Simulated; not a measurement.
**Geometry relaxation, with input and output: CH$_{6}$F$_{2}$OSi (part 1 of 2)**

The run: geometry relaxation of CH$_{6}$F$_{2}$OSi. Method and program: RKS PBE0-D4/def2-TZVP.

The geometry is a transition state displaced along its imaginary mode. The reaction was set up to form Si1–C7 and O2–H6 and to break Si1–O2 and H6–C7 (atoms counted from 1 in the order of the input); sticks are drawn by distance alone. Figures and captions count atoms from 1; the log counts them from 0 in places.

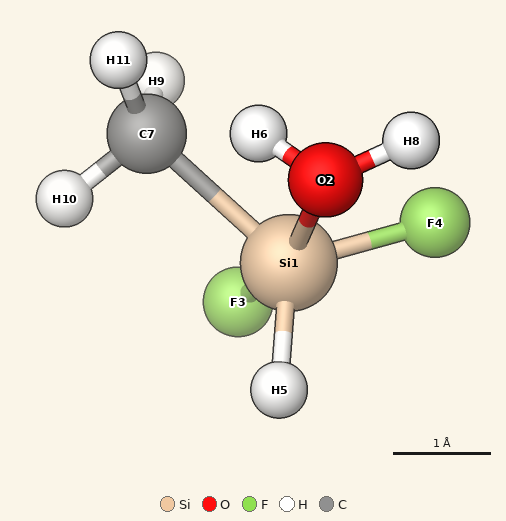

*The input geometry (ball-and-stick view, seen at a tilt; atoms are numbered from 1 in the order of the input).*

Bond lengths as drawn: C–H 1.09 to 1.12 Å, C–Si 1.99 Å, F–Si 1.60 to 1.63 Å, H–O 0.94 to 0.98 Å, H–Si 1.48 Å and O–Si 1.94 Å.

**Input**
```yaml
crystal:
  periodic: [false, false, false]
  atoms:
    - {symbol: Si, position_ang: [0.110603, 0.361103, -0.841734]}
    - {symbol: O, position_ang: [0.613395, 1.193156, 0.836155]}
    - {symbol: F, position_ang: [-0.478358, -0.572944, -2.000831]}
    - {symbol: F, position_ang: [-0.931874, 1.598100, -1.025646]}
    - {symbol: H, position_ang: [1.470019, 0.618645, -1.378928]}
    - {symbol: H, position_ang: [0.234724, 0.362102, 1.039943]}
    - {symbol: C, position_ang: [-0.215324, -1.108531, 0.463171]}
    - {symbol: H, position_ang: [0.084066, 1.990651, 1.022796]}
    - {symbol: H, position_ang: [-1.253043, -1.379210, 0.264582]}
    - {symbol: H, position_ang: [0.453090, -1.858494, 0.050655]}
    - {symbol: H, position_ang: [-0.087199, -1.204579, 1.570036]}
basis:
  gaussian: {orbitals: def2-TZVP}
hamiltonian: {xc: pbe0, dispersion: d4}
relax: {f_tol: 0.005, max_steps: 200}
```

Run as:
```bash
dft run in.yaml --threads 8 --pin off --events-out ev --progress --plain --max-ram 19148MiB
```

**Output**
```
Functional definition: PBE0
  name "PBE0"
  cite "Adamo & Barone, J. Chem. Phys. 110, 6158 (1999) doi:10.1063/1.478522"
  cite "Perdew, Burke & Ernzerhof, Phys. Rev. Lett. 77, 3865 (1996) doi:10.1103/PhysRevLett.77.3865"
  parent pbe
  parameter a = 0.25
  parameter kappa = 0.804
  parameter beta = 0.06672455060314922
  exchange = (1 - a)*pbe_x(kappa = kappa, mu = beta*pi^2/3) + a*exact_x
  correlation = pbe_c(beta = beta)
1175 factors; their error is unknown
mean field evaluation 1: about -16479.1130 eV, gradient 7.3e1 eV
mean field evaluation 2: about -16474.3339 eV, gradient 9.0e1 eV
mean field evaluation 4: about -16487.9083 eV, gradient 3.3e0 eV
mean field evaluation 8: about -16487.9335 eV, gradient 5.6e-2 eV
mean field evaluation 16: about -16487.9848 eV, gradient 6.2e-5 eV
mean field -16487.98476611 eV, -605.9222641970 hartree, gradient 6.2e-5 eV, S^2 0.000000; 0 other end points of the search recorded, 0 dependent functions left out
the calculation of the forces begins
reference -16487.98479334 eV, -605.9222651978 hartree; 26, 26 occupied and 171, 171 virtual orbitals, 1175 factors
relax step   1: F+E_penalty+E_count = -16488.14584553 eV  Δ(F+E_penalty+E_count) = +0.000e0 eV  max|allowed force component| = 4.221e0 eV/Å  Δτ_max = 0.0000 Å  (27 SCF iters, accepted)
these checks for a lower state are left out or cut short: starts, cluster_reference, orbital_swaps, neighbouring_geometries, increment
1175 factors; their error is unknown
mean field -16488.46240553 eV, -605.9398171220 hartree, gradient 7.2e-6 eV, S^2 0.000000; 0 other end points of the search recorded, 0 dependent functions left out
[... from here on the field's lines of each further geometry are left out, up to the last ...]
relax step   2: F+E_penalty+E_count = -16488.62322984 eV  Δ(F+E_penalty+E_count) = -4.774e-1 eV  max|allowed force component| = 1.072e0 eV/Å  Δτ_max = 0.1338 Å  (30 SCF iters, accepted)
relax step   3: F+E_penalty+E_count = -16488.91778684 eV  Δ(F+E_penalty+E_count) = -2.946e-1 eV  max|allowed force component| = 1.928e0 eV/Å  Δτ_max = 0.1953 Å  (30 SCF iters, accepted)
relax step   4: F+E_penalty+E_count = -16489.14742242 eV  Δ(F+E_penalty+E_count) = -2.296e-1 eV  max|allowed force component| = 1.456e0 eV/Å  Δτ_max = 0.1950 Å  (30 SCF iters, accepted)
relax step   5: F+E_penalty+E_count = -16489.32571775 eV  Δ(F+E_penalty+E_count) = -1.783e-1 eV  max|allowed force component| = 6.354e-1 eV/Å  Δτ_max = 0.1959 Å  (30 SCF iters, accepted)
relax step   6: F+E_penalty+E_count = -16489.42777479 eV  Δ(F+E_penalty+E_count) = -1.021e-1 eV  max|allowed force component| = 7.812e-1 eV/Å  Δτ_max = 0.1979 Å  (29 SCF iters, accepted)
relax step   7: F+E_penalty+E_count = -16489.48559354 eV  Δ(F+E_penalty+E_count) = -5.782e-2 eV  max|allowed force component| = 4.963e-1 eV/Å  Δτ_max = 0.1950 Å  (29 SCF iters, accepted)
relax step   8: F+E_penalty+E_count = -16489.50600066 eV  Δ(F+E_penalty+E_count) = -2.041e-2 eV  max|allowed force component| = 8.227e-1 eV/Å  Δτ_max = 0.1961 Å  (29 SCF iters, accepted)
relax step   9: F+E_penalty+E_count = -16489.55030203 eV  Δ(F+E_penalty+E_count) = -4.430e-2 eV  max|allowed force component| = 1.133e-1 eV/Å  Δτ_max = 0.2000 Å  (29 SCF iters, accepted)
relax step  10: F+E_penalty+E_count = -16489.48091586 eV  Δ(F+E_penalty+E_count) = +6.939e-2 eV  max|allowed force component| = 6.660e-1 eV/Å  Δτ_max = 0.1890 Å  (30 SCF iters, rejected (line search))
relax step  11: F+E_penalty+E_count = -16489.55862695 eV  Δ(F+E_penalty+E_count) = -8.325e-3 eV  max|allowed force component| = 1.097e-1 eV/Å  Δτ_max = 0.0913 Å  (30 SCF iters, accepted)
relax step  12: F+E_penalty+E_count = -16489.56339982 eV  Δ(F+E_penalty+E_count) = -4.773e-3 eV  max|allowed force component| = 1.835e-1 eV/Å  Δτ_max = 0.0971 Å  (30 SCF iters, accepted)
relax step  13: F+E_penalty+E_count = -16489.56724098 eV  Δ(F+E_penalty+E_count) = -3.841e-3 eV  max|allowed force component| = 3.141e-1 eV/Å  Δτ_max = 0.1483 Å  (29 SCF iters, accepted)
relax step  14: F+E_penalty+E_count = -16489.56188338 eV  Δ(F+E_penalty+E_count) = +5.358e-3 eV  max|allowed force component| = 9.077e-1 eV/Å  Δτ_max = 0.1340 Å  (28 SCF iters, rejected (line search))
relax step  15: F+E_penalty+E_count = -16489.57063392 eV  Δ(F+E_penalty+E_count) = -3.393e-3 eV  max|allowed force component| = 2.624e-1 eV/Å  Δτ_max = 0.0645 Å  (30 SCF iters, accepted)
relax step  16: F+E_penalty+E_count = -16489.57235835 eV  Δ(F+E_penalty+E_count) = -1.724e-3 eV  max|allowed force component| = 2.309e-1 eV/Å  Δτ_max = 0.0730 Å  (30 SCF iters, accepted)
relax step  17: F+E_penalty+E_count = -16489.57365554 eV  Δ(F+E_penalty+E_count) = -1.297e-3 eV  max|allowed force component| = 2.747e-1 eV/Å  Δτ_max = 0.0727 Å  (30 SCF iters, accepted)
relax step  18: F+E_penalty+E_count = -16489.57358225 eV  Δ(F+E_penalty+E_count) = +7.329e-5 eV  max|allowed force component| = 2.183e-1 eV/Å  Δτ_max = 0.0243 Å  (31 SCF iters, rejected (line search))
relax step  19: F+E_penalty+E_count = -16489.57473385 eV  Δ(F+E_penalty+E_count) = -1.078e-3 eV  max|allowed force component| = 8.711e-2 eV/Å  Δτ_max = 0.0118 Å  (31 SCF iters, accepted)
relax step  20: F+E_penalty+E_count = -16489.57604541 eV  Δ(F+E_penalty+E_count) = -1.312e-3 eV  max|allowed force component| = 1.551e-2 eV/Å  Δτ_max = 0.0770 Å  (30 SCF iters, accepted)
relax step  21: F+E_penalty+E_count = -16489.57679783 eV  Δ(F+E_penalty+E_count) = -7.524e-4 eV  max|allowed force component| = 9.327e-2 eV/Å  Δτ_max = 0.0415 Å  (30 SCF iters, accepted)
relax step  22: F+E_penalty+E_count = -16489.57308271 eV  Δ(F+E_penalty+E_count) = +3.715e-3 eV  max|allowed force component| = 6.551e-1 eV/Å  Δτ_max = 0.0710 Å  (30 SCF iters, rejected (line search))
relax step  23: F+E_penalty+E_count = -16489.57752271 eV  Δ(F+E_penalty+E_count) = -7.249e-4 eV  max|allowed force component| = 7.093e-2 eV/Å  Δτ_max = 0.0355 Å  (30 SCF iters, accepted)
relax step  24: F+E_penalty+E_count = -16489.57818219 eV  Δ(F+E_penalty+E_count) = -6.595e-4 eV  max|allowed force component| = 1.354e-1 eV/Å  Δτ_max = 0.0341 Å  (30 SCF iters, accepted)
relax step  25: F+E_penalty+E_count = -16489.57827569 eV  Δ(F+E_penalty+E_count) = -9.351e-5 eV  max|allowed force component| = 2.273e-1 eV/Å  Δτ_max = 0.0187 Å  (30 SCF iters, accepted)
relax step  26: F+E_penalty+E_count = -16489.57831212 eV  Δ(F+E_penalty+E_count) = -3.642e-5 eV  max|allowed force component| = 2.555e-1 eV/Å  Δτ_max = 0.0082 Å  (31 SCF iters, accepted)
relax step  27: F+E_penalty+E_count = -16489.57838110 eV  Δ(F+E_penalty+E_count) = -6.898e-5 eV  max|allowed force component| = 2.514e-1 eV/Å  Δτ_max = 0.0025 Å  (32 SCF iters, accepted)
relax step  28: F+E_penalty+E_count = -16489.44924996 eV  Δ(F+E_penalty+E_count) = +1.291e-1 eV  max|allowed force component| = 2.205e0 eV/Å  Δτ_max = 0.1951 Å  (36 SCF iters, rejected (line search))
relax step  29: F+E_penalty+E_count = -16489.57949719 eV  Δ(F+E_penalty+E_count) = -1.116e-3 eV  max|allowed force component| = 1.764e-1 eV/Å  Δτ_max = 0.0311 Å  (30 SCF iters, accepted)
relax step  30: F+E_penalty+E_count = -16489.58098178 eV  Δ(F+E_penalty+E_count) = -1.485e-3 eV  max|allowed force component| = 1.763e-1 eV/Å  Δτ_max = 0.0597 Å  (30 SCF iters, accepted)
relax step  31: F+E_penalty+E_count = -16489.58250418 eV  Δ(F+E_penalty+E_count) = -1.522e-3 eV  max|allowed force component| = 3.658e-2 eV/Å  Δτ_max = 0.0393 Å  (30 SCF iters, accepted)
relax step  32: F+E_penalty+E_count = -16489.58190277 eV  Δ(F+E_penalty+E_count) = +6.014e-4 eV  max|allowed force component| = 2.966e-1 eV/Å  Δτ_max = 0.0340 Å  (30 SCF iters, rejected (line search))
relax step  33: F+E_penalty+E_count = -16489.58327841 eV  Δ(F+E_penalty+E_count) = -7.742e-4 eV  max|allowed force component| = 2.577e-2 eV/Å  Δτ_max = 0.0167 Å  (31 SCF iters, accepted)
relax step  34: F+E_penalty+E_count = -16489.57921514 eV  Δ(F+E_penalty+E_count) = +4.063e-3 eV  max|allowed force component| = 6.214e-1 eV/Å  Δτ_max = 0.0976 Å  (29 SCF iters, rejected (line search))
relax step  35: F+E_penalty+E_count = -16489.58491311 eV  Δ(F+E_penalty+E_count) = -1.635e-3 eV  max|allowed force component| = 4.833e-2 eV/Å  Δτ_max = 0.0488 Å  (30 SCF iters, accepted)
relax step  36: F+E_penalty+E_count = -16489.58596752 eV  Δ(F+E_penalty+E_count) = -1.054e-3 eV  max|allowed force component| = 1.840e-1 eV/Å  Δτ_max = 0.0492 Å  (30 SCF iters, accepted)
relax step  37: F+E_penalty+E_count = -16489.58849681 eV  Δ(F+E_penalty+E_count) = -2.529e-3 eV  max|allowed force component| = 5.178e-2 eV/Å  Δτ_max = 0.0750 Å  (30 SCF iters, accepted)
relax step  38: F+E_penalty+E_count = -16489.59069503 eV  Δ(F+E_penalty+E_count) = -2.198e-3 eV  max|allowed force component| = 8.640e-2 eV/Å  Δτ_max = 0.1125 Å  (30 SCF iters, accepted)
relax step  39: F+E_penalty+E_count = -16489.59119031 eV  Δ(F+E_penalty+E_count) = -4.953e-4 eV  max|allowed force component| = 6.538e-2 eV/Å  Δτ_max = 0.0258 Å  (31 SCF iters, accepted)
relax step  40: F+E_penalty+E_count = -16489.56474223 eV  Δ(F+E_penalty+E_count) = +2.645e-2 eV  max|allowed force component| = 1.127e0 eV/Å  Δτ_max = 0.1705 Å  (30 SCF iters, rejected (line search))
relax step  41: F+E_penalty+E_count = -16489.59195635 eV  Δ(F+E_penalty+E_count) = -7.660e-4 eV  max|allowed force component| = 6.047e-2 eV/Å  Δτ_max = 0.0266 Å  (30 SCF iters, accepted)
relax step  42: F+E_penalty+E_count = -16489.59268263 eV  Δ(F+E_penalty+E_count) = -7.263e-4 eV  max|allowed force component| = 1.522e-1 eV/Å  Δτ_max = 0.0955 Å  (30 SCF iters, accepted)
relax step  43: F+E_penalty+E_count = -16489.59389539 eV  Δ(F+E_penalty+E_count) = -1.213e-3 eV  max|allowed force component| = 1.169e-1 eV/Å  Δτ_max = 0.0350 Å  (30 SCF iters, accepted)
relax step  44: F+E_penalty+E_count = -16489.59474215 eV  Δ(F+E_penalty+E_count) = -8.468e-4 eV  max|allowed force component| = 9.341e-2 eV/Å  Δτ_max = 0.0345 Å  (31 SCF iters, accepted)
relax step  45: F+E_penalty+E_count = -16489.58241817 eV  Δ(F+E_penalty+E_count) = +1.232e-2 eV  max|allowed force component| = 9.774e-1 eV/Å  Δτ_max = 0.1725 Å  (30 SCF iters, rejected (line search))
relax step  46: F+E_penalty+E_count = -16489.59523658 eV  Δ(F+E_penalty+E_count) = -4.944e-4 eV  max|allowed force component| = 7.004e-2 eV/Å  Δτ_max = 0.0382 Å  (30 SCF iters, accepted)
relax step  47: F+E_penalty+E_count = -16489.59567283 eV  Δ(F+E_penalty+E_count) = -4.363e-4 eV  max|allowed force component| = 2.646e-1 eV/Å  Δτ_max = 0.0976 Å  (30 SCF iters, accepted)
relax step  48: F+E_penalty+E_count = -16489.59692418 eV  Δ(F+E_penalty+E_count) = -1.251e-3 eV  max|allowed force component| = 1.106e-1 eV/Å  Δτ_max = 0.0235 Å  (31 SCF iters, accepted)
relax step  49: F+E_penalty+E_count = -16489.59693505 eV  Δ(F+E_penalty+E_count) = -1.087e-5 eV  max|allowed force component| = 1.077e-1 eV/Å  Δτ_max = 0.0036 Å  (32 SCF iters, accepted)
relax step  50: F+E_penalty+E_count = -16489.59723719 eV  Δ(F+E_penalty+E_count) = -3.021e-4 eV  max|allowed force component| = 3.149e-2 eV/Å  Δτ_max = 0.0245 Å  (30 SCF iters, accepted)
relax step  51: F+E_penalty+E_count = -16489.59750577 eV  Δ(F+E_penalty+E_count) = -2.686e-4 eV  max|allowed force component| = 7.660e-2 eV/Å  Δτ_max = 0.0424 Å  (30 SCF iters, accepted)
relax step  52: F+E_penalty+E_count = -16489.59765534 eV  Δ(F+E_penalty+E_count) = -1.496e-4 eV  max|allowed force component| = 7.046e-2 eV/Å  Δτ_max = 0.0305 Å  (30 SCF iters, accepted)
relax step  53: F+E_penalty+E_count = -16489.59776948 eV  Δ(F+E_penalty+E_count) = -1.141e-4 eV  max|allowed force component| = 3.287e-2 eV/Å  Δτ_max = 0.0255 Å  (31 SCF iters, accepted)
relax step  54: F+E_penalty+E_count = -16489.59779294 eV  Δ(F+E_penalty+E_count) = -2.346e-5 eV  max|allowed force component| = 8.623e-3 eV/Å  Δτ_max = 0.0077 Å  (32 SCF iters, accepted)
the calculation of the forces begins
reference -16489.44513341 eV, -605.9759317055 hartree; 26, 26 occupied and 171, 171 virtual orbitals, 1175 factors
relax step  55: F+E_penalty+E_count = -16489.59779590 eV  Δ(F+E_penalty+E_count) = -2.966e-6 eV  max|allowed force component| = 4.076e-3 eV/Å  Δτ_max = 0.0049 Å  (32 SCF iters, accepted)
1175 factors; their error is unknown
mean field evaluation 416: about -16489.4451 eV, gradient 8.4e-3 eV
```

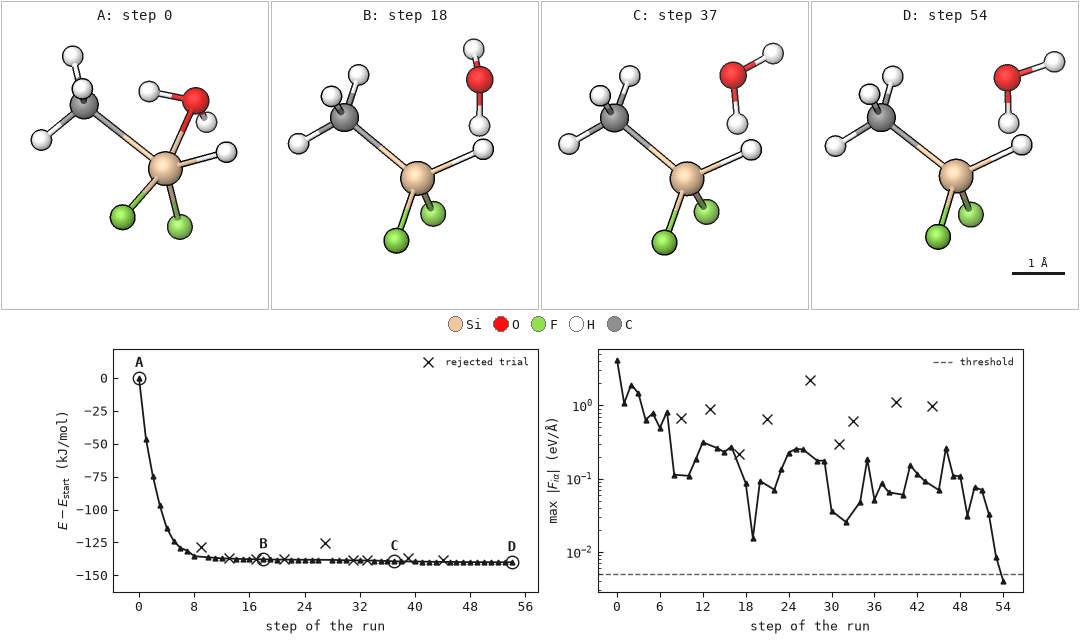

*Frames of the relaxation (ball-and-stick view, seen at a tilt) above the curves, on which the letters mark them (the first geometry is step 0 here and step 1 in the log).*

Timing: the PBE0-D4/def2-TZVP run behind this (11 atoms in its input) took 45 s of wall time on 8 threads of Intel Xeon 6975P-C. The host was shared, and the program was a development build.
